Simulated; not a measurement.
**C2H2F6HfO: single points with varied inputs**

How do the results and run time of C2H2F6HfO respond when the settings are drawn wide?

Computed with an electronic-structure code, Gaussian basis. Level: the settings change from run to run.

## 1. The geometry

The structure was relaxed beforehand with PBE0-D4 in a triple-zeta def2 set. Hf takes a core potential in def2 sets; no spin-orbit term is included.

SMILES `FC(F)(F)C[O][Hf]([F])([F])[F]`, 12 atoms, charge 0, spin multiplicity 1.

Atoms are counted from 1 here; the program's logs count them from 0.

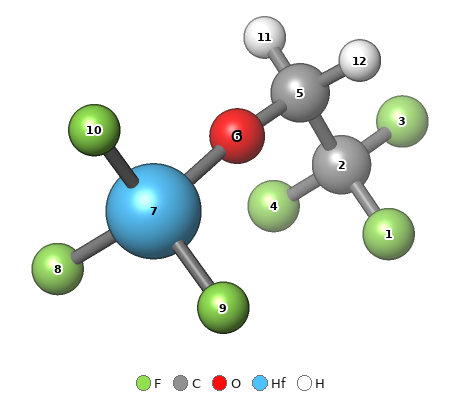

The structure; fluorine green, carbon grey, oxygen red, hafnium blue, hydrogen white; atoms are numbered from 1 in the order of the file.

## 2. B2GP-PLYP/def2-SVPD

Options: charge -1, multiplicity 2, atoms shaken by 0.08 Å, the search for lower states set to off.

Input file in.yaml:

```yaml
crystal:
  periodic: [false, false, false]
  atoms:
    - {symbol: F, position_ang: [-0.607059, -0.152917, -2.090286]}
    - {symbol: C, position_ang: [-1.538444, -0.163379, -1.049566]}
    - {symbol: F, position_ang: [-2.583557, 0.498198, -1.378914]}
    - {symbol: F, position_ang: [-1.842011, -1.247202, -0.583551]}
    - {symbol: C, position_ang: [-0.922900, 0.782387, 0.129438]}
    - {symbol: O, position_ang: [0.344673, 0.368352, 0.343047]}
    - {symbol: Hf, position_ang: [2.147725, -0.603621, 0.955482]}
    - {symbol: F, position_ang: [1.637284, -2.271259, 1.583050]}
    - {symbol: F, position_ang: [3.121144, -0.590700, -0.683284]}
    - {symbol: F, position_ang: [3.020397, 0.341589, 2.240956]}
    - {symbol: H, position_ang: [-1.706467, 0.973043, 0.804576]}
    - {symbol: H, position_ang: [-0.683366, 1.885785, -0.480812]}
basis:
  gaussian: {orbitals: def2-SVPD}
total_charge: -1
magnetization: {spin_polarized: true, initial_magnetization: 1}
hamiltonian: {xc: {name: B2GP-PLYP}}
scf: {lower_state_search: off}
```

Command:

```console
$ dft run in.yaml --threads 2 --pin off --events-out ev --progress --plain --max-ram 22528MiB --backend cpu
```

The program printed:

```text
Functional definition: B2GP-PLYP
  name "B2GP-PLYP"
  cite "Karton, Tarnopolsky, Lamère, Schatz & Martin, J. Phys. Chem. A 112, 12868 (2008) doi:10.1021/jp801805p"
  cite "Becke, Phys. Rev. A 38, 3098 (1988) doi:10.1103/PhysRevA.38.3098"
  cite "Lee, Yang & Parr, Phys. Rev. B 37, 785 (1988) doi:10.1103/PhysRevB.37.785"
  parameter a = 0.65
  parameter c = 0.36
  exchange = (1 - a)*b88_x + a*exact_x
  correlation = (1 - c)*lyp_c + c*(mp2_os + mp2_ss)
these checks for a lower state are left out or cut short: stability, starts, cluster_reference, orbital_swaps, neighbouring_geometries, increment
2430 factors; integrals over basis functions are off by at most 9.7e-4 eV
mean field evaluation 1: about -21700.4184 eV, gradient 4.6e1 eV
mean field evaluation 2: about -21700.5455 eV, gradient 4.6e1 eV
mean field evaluation 4: about -21708.3273 eV, gradient 4.2e0 eV
mean field evaluation 8: about -21708.4350 eV, gradient 6.0e-1 eV
mean field evaluation 16: about -21708.4470 eV, gradient 2.4e-2 eV
mean field evaluation 32: about -21708.4470 eV, gradient 2.7e-5 eV
mean field -21708.44700604 eV, -797.7707129582 hartree, gradient 8.5e-6 eV, S^2 0.750793; 0 other end points of the search recorded, 0 dependent functions left out
9 core orbitals not correlated: weight in the atoms' cores, before any rotation towards them, 1.000 or more for the frozen orbitals, at most 0.000 for the correlated occupied ones
reference -21708.44715864 eV, -797.7707185659 hartree; 36, 35 occupied and 207, 208 virtual orbitals, 2430 factors
second order -59.57511984 eV of doubles, -0.00000000 eV of singles
Total energy: -21729.89420178 eV, -798.5588828640 hartree
Checks for a lower state left out: stability, starts, cluster_reference, orbital_swaps, neighbouring_geometries, increment
```

Wall time 33 s (2 threads of AMD EPYC 7R13, shared host); peak memory 1.2 GiB.

⟨S²⟩ 0.751.

## 3. PBEsol/def2-TZVPP

This run has multiplicity 3, atoms shaken by 0.15 Å, D4 dispersion, high accuracy.

Input file in.yaml:

```yaml
crystal:
  periodic: [false, false, false]
  atoms:
    - {symbol: F, position_ang: [-0.800429, -0.466645, -2.420509]}
    - {symbol: C, position_ang: [-1.428748, 0.027185, -1.100402]}
    - {symbol: F, position_ang: [-2.674798, 0.359040, -1.584021]}
    - {symbol: F, position_ang: [-1.698786, -1.152423, -0.780796]}
    - {symbol: C, position_ang: [-1.028800, 0.840993, 0.131377]}
    - {symbol: O, position_ang: [0.533811, 0.091110, 0.585053]}
    - {symbol: Hf, position_ang: [2.014558, -0.625215, 0.800212]}
    - {symbol: F, position_ang: [1.641537, -2.444297, 1.357911]}
    - {symbol: F, position_ang: [3.160655, -0.890102, -0.421675]}
    - {symbol: F, position_ang: [2.947826, 0.383851, 2.183653]}
    - {symbol: H, position_ang: [-1.684177, 0.863906, 0.925422]}
    - {symbol: H, position_ang: [-1.076716, 1.764455, -0.311600]}
basis:
  gaussian: {orbitals: def2-TZVPP}
magnetization: {spin_polarized: true, initial_magnetization: 2}
hamiltonian: {xc: {name: PBEsol}, dispersion: d4}
accuracy: high
output: {forces: true}
```

Command:

```console
$ dft run in.yaml --threads 2 --pin off --events-out ev --progress --plain --max-ram 22528MiB --backend cuda --devices 0, --max-vram 18GiB
```

The program printed:

```text
Functional definition: PBEsol
  name "PBEsol"
  cite "Perdew et al., Phys. Rev. Lett. 100, 136406 (2008) doi:10.1103/PhysRevLett.100.136406"
  cite "Perdew, Burke & Ernzerhof, Phys. Rev. Lett. 77, 3865 (1996) doi:10.1103/PhysRevLett.77.3865"
  parent pbesol
  exchange = pbesol_x
  correlation = pbesol_c
6340 factors; integrals over basis functions are off by at most 3.7e-6 eV
mean field evaluation 1: about -21661.3964 eV, gradient 7.7e1 eV
mean field evaluation 2: about -21396.3452 eV, gradient 2.3e2 eV
mean field evaluation 4: about -21665.4962 eV, gradient 6.3e1 eV
mean field evaluation 8: about -21683.2684 eV, gradient 1.6e1 eV
mean field evaluation 16: about -21684.1881 eV, gradient 4.0e-1 eV
mean field evaluation 32: about -21684.1889 eV, gradient 9.9e-5 eV
mean field evaluation 64: about -21679.4811 eV, gradient 1.9e1 eV
mean field evaluation 96: about -21681.4481 eV, gradient 5.4e0 eV
mean field -21684.18889770 eV, -796.8792439193 hartree, gradient 1.4e-8 eV, S^2 2.004219; 10 other end points of the search recorded, 0 dependent functions left out
the calculation of the forces begins
reference -21684.18890354 eV, -796.8792441339 hartree; 45, 43 occupied and 318, 320 virtual orbitals, 6340 factors
Total energy: -21684.28411372 eV, -796.8827430434 hartree
Atom 0 at    -0.800429    -0.466645    -2.420509 Å, force     1.130836     2.576674     0.842089 eV/Å
Atom 1 at    -1.428748     0.027185    -1.100402 Å, force    -1.866083    -0.300101    -1.614670 eV/Å
Atom 2 at    -2.674798     0.359040    -1.584021 Å, force     0.131252     2.601721    -0.675237 eV/Å
Atom 3 at    -1.698786    -1.152423    -0.780796 Å, force    -0.038978    -5.439784     3.728833 eV/Å
Atom 4 at    -1.028800     0.840993     0.131377 Å, force    -0.180496    -0.843394    -3.838620 eV/Å
Atom 5 at     0.533811     0.091110     0.585053 Å, force   -10.209801     4.906912    -2.097428 eV/Å
Atom 6 at     2.014558    -0.625215     0.800212 Å, force     6.202725    -4.977046    10.739367 eV/Å
Atom 7 at     1.641537    -2.444297     1.357911 Å, force    -0.172788    -0.038170     0.033648 eV/Å
Atom 8 at     3.160655    -0.890102    -0.421675 Å, force     6.314102    -1.135334    -8.053801 eV/Å
Atom 9 at     2.947826     0.383851     2.183653 Å, force    -0.213190     0.111617    -0.112375 eV/Å
Atom 10 at    -1.684177     0.863906     0.925422 Å, force    -1.362638    -0.838180     2.156921 eV/Å
Atom 11 at    -1.076716     1.764455    -0.311600 Å, force     0.265060     3.375084    -1.108728 eV/Å
Dipole moment:    -0.191671     0.432549     0.107307 e Å
```

It took 23 s on 1 × H100 (card shared with other runs) with 2 threads of AMD EPYC 7R13, shared host; peak host memory 1.7 GiB.

Largest force 13.363 eV/Å, dipole 2.33 D, ⟨S²⟩ 2.004.

## 4. BHLYP/def2-SVP

This run has atoms shaken by 0.08 Å, D3(BJ) dispersion, the search for lower states set to off.

Input file in.yaml:

```yaml
crystal:
  periodic: [false, false, false]
  atoms:
    - {symbol: F, position_ang: [-0.575859, -0.262565, -1.975694]}
    - {symbol: C, position_ang: [-1.572646, 0.067968, -1.033359]}
    - {symbol: F, position_ang: [-2.487776, 0.460920, -1.419163]}
    - {symbol: F, position_ang: [-1.731408, -1.241649, -0.564441]}
    - {symbol: C, position_ang: [-0.981457, 0.862033, 0.039623]}
    - {symbol: O, position_ang: [0.200197, 0.370448, 0.462654]}
    - {symbol: Hf, position_ang: [1.992927, -0.589025, 0.860227]}
    - {symbol: F, position_ang: [1.685147, -2.407325, 1.541478]}
    - {symbol: F, position_ang: [3.047994, -0.600445, -0.717587]}
    - {symbol: F, position_ang: [2.787575, 0.440306, 2.324505]}
    - {symbol: H, position_ang: [-1.613426, 0.849717, 0.830810]}
    - {symbol: H, position_ang: [-0.854258, 1.847715, -0.334877]}
basis:
  gaussian: {orbitals: def2-SVP}
hamiltonian: {xc: {name: BHLYP}, dispersion: d3bj}
scf: {lower_state_search: off}
```

Command:

```console
$ dft run in.yaml --threads 2 --pin off --events-out ev --progress --plain --max-ram 22528MiB --backend cpu
```

The program printed:

```text
Functional definition: BHLYP
  name "BHLYP"
  cite "Becke, J. Chem. Phys. 98, 1372 (1993) doi:10.1063/1.464304"
  cite "Becke, Phys. Rev. A 38, 3098 (1988) doi:10.1103/PhysRevA.38.3098"
  cite "Lee, Yang & Parr, Phys. Rev. B 37, 785 (1988) doi:10.1103/PhysRevB.37.785"
  parameter a = 0.5
  exchange = (1 - a)*b88_x + a*exact_x
  correlation = lyp_c
these checks for a lower state are left out or cut short: stability, starts, cluster_reference, orbital_swaps, neighbouring_geometries, increment
1608 factors; integrals over basis functions are off by at most 1.2e-3 eV
mean field evaluation 1: about -21728.3193 eV, gradient 8.0e1 eV
mean field evaluation 2: about -21713.4400 eV, gradient 1.3e2 eV
mean field evaluation 4: about -21739.4719 eV, gradient 4.6e0 eV
mean field evaluation 8: about -21740.2778 eV, gradient 9.6e-1 eV
mean field evaluation 16: about -21740.2797 eV, gradient 4.2e-4 eV
mean field -21740.27970280 eV, -798.9405429870 hartree, gradient 4.6e-6 eV, S^2 0.000000; 0 other end points of the search recorded, 0 dependent functions left out
reference -21740.27993277 eV, -798.9405514384 hartree; 44, 44 occupied and 124, 124 virtual orbitals, 1608 factors
Total energy: -21740.62480070 eV, -798.9532251011 hartree
Checks for a lower state left out: stability, starts, cluster_reference, orbital_swaps, neighbouring_geometries, increment
```

It took 3.6 s on 2 threads of AMD EPYC 7R13, shared host.

## 5. r2SCAN0/def2-TZVPD

Set apart from the defaults: a point charge of 0.50 e beside it, D3(BJ) with three-body dispersion, high accuracy.

Input file in.yaml:

```yaml
crystal:
  periodic: [false, false, false]
  atoms:
    - {symbol: F, position_ang: [-0.709290, -0.136574, -2.084727]}
    - {symbol: C, position_ang: [-1.499795, -0.019585, -1.013941]}
    - {symbol: F, position_ang: [-2.664054, 0.499422, -1.413132]}
    - {symbol: F, position_ang: [-1.731693, -1.252007, -0.553038]}
    - {symbol: C, position_ang: [-0.876420, 0.866099, 0.047093]}
    - {symbol: O, position_ang: [0.327579, 0.347651, 0.472569]}
    - {symbol: Hf, position_ang: [1.957426, -0.556396, 0.899342]}
    - {symbol: F, position_ang: [1.593347, -2.305864, 1.553957]}
    - {symbol: F, position_ang: [3.070518, -0.677039, -0.639570]}
    - {symbol: F, position_ang: [2.866607, 0.434895, 2.247626]}
    - {symbol: H, position_ang: [-1.589219, 0.938731, 0.874690]}
    - {symbol: H, position_ang: [-0.745015, 1.860675, -0.390879]}
basis:
  gaussian: {orbitals: def2-TZVPD, point_charges: [{charge: 0.50, position_ang: [7.465, 0.782, -0.797]}]}
hamiltonian: {xc: {name: r2SCAN0}, dispersion: d3bjatm}
accuracy: high
```

Command:

```console
$ dft run in.yaml --threads 2 --pin off --events-out ev --progress --plain --max-ram 22528MiB --backend cuda --devices 0, --max-vram 18GiB
```

The program printed:

```text
Functional definition: r2SCAN0
  name "r2SCAN0"
  cite "Bursch, Neugebauer, Ehlert & Grimme, J. Chem. Phys. 156, 134105 (2022) doi:10.1063/5.0086040"
  cite "Furness, Kaplan, Ning, Perdew & Sun, J. Phys. Chem. Lett. 11, 8208 (2020) doi:10.1021/acs.jpclett.0c02405"
  cite "Furness, Kaplan, Ning, Perdew & Sun, J. Phys. Chem. Lett. 11, 9248 (2020) doi:10.1021/acs.jpclett.0c03077"
  parent r2scan
  parameter a = 0.25
  parameter k0 = 0.174
  parameter k1 = 0.065
  parameter a1 = 4.9479
  exchange = (1 - a)*r2scan_x(k0 = k0, k1 = k1, a1 = a1) + a*exact_x
  correlation = r2scan_c
6758 factors; integrals over basis functions are off by at most 3.6e-6 eV
mean field evaluation 1: about -21755.9182 eV, gradient 8.9e1 eV
mean field evaluation 2: about -21726.3969 eV, gradient 1.6e2 eV
mean field evaluation 4: about -21767.5454 eV, gradient 6.8e0 eV
mean field evaluation 8: about -21767.9452 eV, gradient 1.5e0 eV
mean field evaluation 16: about -21767.9482 eV, gradient 4.5e-4 eV
mean field -21767.94823809 eV, -799.9573429044 hartree, gradient 7.2e-8 eV, S^2 0.000000; 0 other end points of the search recorded, 0 dependent functions left out
reference -21767.94823985 eV, -799.9573429693 hartree; 44, 44 occupied and 371, 371 virtual orbitals, 6758 factors
Total energy: -21768.02960579 eV, -799.9603331124 hartree
```

Wall time 15 s (1 × H100 (card shared with other runs) with 2 threads of AMD EPYC 7R13, shared host); peak host memory 1.8 GiB.

## 6. r2SCAN0/x2c-TZVPPall

Options: a grid of angular degree 23, high accuracy, the search for lower states set to off.

in.yaml: that of step 5 with these lines changed.

```diff
@@ -16,4 +16,6 @@
 basis:
-  gaussian: {orbitals: def2-TZVPD, point_charges: [{charge: 0.50, position_ang: [7.465, 0.782, -0.797]}]}
-hamiltonian: {xc: {name: r2SCAN0}, dispersion: d3bjatm}
+  gaussian: {orbitals: x2c-TZVPPall, final_grid: {core_spheres: 8, valence_spheres: 7, degree: 23}}
+hamiltonian: {xc: {name: r2SCAN0}}
 accuracy: high
+scf: {lower_state_search: off}
+output: {forces: true}
```

Same command.

The program printed:

```text
Functional definition: r2SCAN0
  name "r2SCAN0"
  cite "Bursch, Neugebauer, Ehlert & Grimme, J. Chem. Phys. 156, 134105 (2022) doi:10.1063/5.0086040"
  cite "Furness, Kaplan, Ning, Perdew & Sun, J. Phys. Chem. Lett. 11, 8208 (2020) doi:10.1021/acs.jpclett.0c02405"
  cite "Furness, Kaplan, Ning, Perdew & Sun, J. Phys. Chem. Lett. 11, 9248 (2020) doi:10.1021/acs.jpclett.0c03077"
  parent r2scan
  parameter a = 0.25
  parameter k0 = 0.174
  parameter k1 = 0.065
  parameter a1 = 4.9479
  exchange = (1 - a)*r2scan_x(k0 = k0, k1 = k1, a1 = a1) + a*exact_x
  correlation = r2scan_c
these checks for a lower state are left out or cut short: stability, starts, cluster_reference, orbital_swaps, neighbouring_geometries, increment
6916 factors; integrals over basis functions are off by at most 1.5e-7 eV
mean field evaluation 1: about -430819.8317 eV, gradient 9.1e1 eV
mean field evaluation 2: about -430787.1060 eV, gradient 1.8e2 eV
mean field evaluation 4: about -430831.4730 eV, gradient 7.2e0 eV
mean field evaluation 8: about -430831.8424 eV, gradient 1.2e0 eV
mean field evaluation 16: about -430831.8449 eV, gradient 1.9e-4 eV
mean field -430831.84487987 eV, -15832.7782710222 hartree, gradient 4.8e-8 eV, S^2 0.000000; 0 other end points of the search recorded, 0 dependent functions left out
the calculation of the forces begins
reference -430831.84488160 eV, -15832.7782710859 hartree; 74, 74 occupied and 330, 330 virtual orbitals, 6916 factors
Total energy: -430831.84488160 eV, -15832.7782710859 hartree
Relativity: scalar
Atom 0 at    -0.709290    -0.136574    -2.084727 Å, force    -0.204065     0.016195     0.257641 eV/Å
Atom 1 at    -1.499795    -0.019585    -1.013941 Å, force    -0.019524    -0.064447    -0.059943 eV/Å
Atom 2 at    -2.664054     0.499422    -1.413132 Å, force     0.294842    -0.139698     0.095234 eV/Å
Atom 3 at    -1.731693    -1.252007    -0.553038 Å, force     0.054383     0.297555    -0.129816 eV/Å
Atom 4 at    -0.876420     0.866099     0.047093 Å, force    -0.097192     0.059090    -0.021339 eV/Å
Atom 5 at     0.327579     0.347651     0.472569 Å, force     0.356547    -0.247274     0.057292 eV/Å
Atom 6 at     1.957426    -0.556396     0.899342 Å, force     0.005618     0.007287     0.006316 eV/Å
Atom 7 at     1.593347    -2.305864     1.553957 Å, force     0.115304     0.548296    -0.199137 eV/Å
Atom 8 at     3.070518    -0.677039    -0.639570 Å, force    -0.345318     0.040605     0.483264 eV/Å
Atom 9 at     2.866607     0.434895     2.247626 Å, force    -0.279049    -0.314720    -0.420681 eV/Å
Atom 10 at    -1.589219     0.938731     0.874690 Å, force     0.129038    -0.025171    -0.138928 eV/Å
Atom 11 at    -0.745015     1.860675    -0.390879 Å, force    -0.010583    -0.177719     0.070097 eV/Å
Dipole moment:    -0.252973     0.421659     0.138747 e Å
Checks for a lower state left out: stability, starts, cluster_reference, orbital_swaps, neighbouring_geometries, increment
```

It took 17 s on 1 × H100 (card shared with other runs) with 2 threads of AMD EPYC 7R13, shared host; peak host memory 1.9 GiB.

Largest force 0.595 eV/Å, dipole 2.45 D.

## 7. wB97X-V/def2-TZVPP

This run has atoms shaken by 0.08 Å, finite nuclei.

Input file in.yaml:

```yaml
crystal:
  periodic: [false, false, false]
  atoms:
    - {symbol: F, position_ang: [-0.608344, -0.129958, -2.251917]}
    - {symbol: C, position_ang: [-1.490224, 0.150778, -0.870935]}
    - {symbol: F, position_ang: [-2.776363, 0.615839, -1.484989]}
    - {symbol: F, position_ang: [-1.764445, -1.331049, -0.349252]}
    - {symbol: C, position_ang: [-0.879153, 0.800469, 0.038392]}
    - {symbol: O, position_ang: [0.400019, 0.446942, 0.500224]}
    - {symbol: Hf, position_ang: [1.981087, -0.554943, 0.909884]}
    - {symbol: F, position_ang: [1.624058, -2.445031, 1.683737]}
    - {symbol: F, position_ang: [3.110708, -0.605401, -0.547690]}
    - {symbol: F, position_ang: [2.976089, 0.566606, 2.285595]}
    - {symbol: H, position_ang: [-1.559957, 1.037259, 0.824280]}
    - {symbol: H, position_ang: [-0.688086, 1.875967, -0.371506]}
basis:
  gaussian: {orbitals: def2-TZVPP, nuclear_model: gaussian}
hamiltonian: {xc: {name: wB97X-V}}
output: {forces: true}
```

The command is unchanged.

The program printed:

```text
Functional definition: wB97X-V
  name "wB97X-V"
  cite "Mardirossian & Head-Gordon, Phys. Chem. Chem. Phys. 16, 9904 (2014) doi:10.1039/C3CP54374A"
  cite "Becke, J. Chem. Phys. 107, 8554 (1997) doi:10.1063/1.475007"
  cite "Vydrov & Van Voorhis, J. Chem. Phys. 133, 244103 (2010) doi:10.1063/1.3521275"
  parameter omega = 0.3/bohr
  parameter cx = 0.167
  parameter cx1 = 0.603
  parameter cx2 = 1.194
  parameter css0 = 0.556
  parameter css1 = -0.257
  parameter cos0 = 1.219
  parameter cos1 = -1.850
  parameter b = 6.0
  parameter c = 0.01
  exchange = spin_sum(e_x_unif_sr(omega)*poly(b97_u_x, 1 - cx, cx1, cx2)) + cx*exact_x_sr(omega) + exact_x_lr(omega)
  correlation = spin_sum(e_c_pw_same_spin*poly(b97_u_same, css0, css1))
      + integral(e_c_pw_opposite_spin*poly(b97_u_opposite, cos0, cos1)) + vv10(b, c)
1923 factors; their error is unknown
402 factors; integrals over basis functions are off by at most 5.3e-6 eV
mean field evaluation 1: about -21754.8704 eV, gradient 9.0e1 eV
mean field evaluation 2: about -21742.4181 eV, gradient 1.4e2 eV
mean field evaluation 4: about -21768.0461 eV, gradient 4.4e0 eV
mean field evaluation 8: about -21768.0865 eV, gradient 1.0e-1 eV
mean field evaluation 16: about -21768.1252 eV, gradient 7.4e-3 eV
mean field -21768.12522743 eV, -799.9638471429 hartree, gradient 2.2e-5 eV, S^2 0.000000; 0 other end points of the search recorded, 0 dependent functions left out
the calculation of the forces begins
reference -21768.12522492 eV, -799.9638470508 hartree; 44, 44 occupied and 319, 319 virtual orbitals, 1923 factors
Total energy: -21768.12522492 eV, -799.9638470508 hartree
Atom 0 at    -0.608344    -0.129958    -2.251917 Å, force    -2.571125     0.936498     4.727268 eV/Å
Atom 1 at    -1.490224     0.150778    -0.870935 Å, force    -7.025575   -11.019978   -12.896187 eV/Å
Atom 2 at    -2.776363     0.615839    -1.484989 Å, force     4.744364    -1.310671     2.930258 eV/Å
Atom 3 at    -1.764445    -1.331049    -0.349252 Å, force     0.756392     4.667577    -1.871233 eV/Å
Atom 4 at    -0.879153     0.800469     0.038392 Å, force     6.669450     9.420171     6.286336 eV/Å
Atom 5 at     0.400019     0.446942     0.500224 Å, force    -1.334352    -0.886751    -0.452241 eV/Å
Atom 6 at     1.981087    -0.554943     0.909884 Å, force     0.344893    -1.253847     4.178587 eV/Å
Atom 7 at     1.624058    -2.445031     1.683737 Å, force     0.501777     2.784227    -1.227774 eV/Å
Atom 8 at     3.110708    -0.605401    -0.547690 Å, force     0.670278    -0.115660    -1.091719 eV/Å
Atom 9 at     2.976089     0.566606     2.285595 Å, force    -1.354375    -1.487657    -1.794617 eV/Å
Atom 10 at    -1.559957     1.037259     0.824280 Å, force    -0.692330    -0.262467     1.075902 eV/Å
Atom 11 at    -0.688086     1.875967    -0.371506 Å, force    -0.709396    -1.471441     0.135421 eV/Å
Dipole moment:    -0.244697     0.687516     0.182881 e Å
```

It took 4.7 s on 1 × H100 (card shared with other runs) with 2 threads of AMD EPYC 7R13, shared host; peak host memory 1.1 GiB.

Largest force 18.361 eV/Å, dipole 3.61 D.

[end of part 1 of 2]
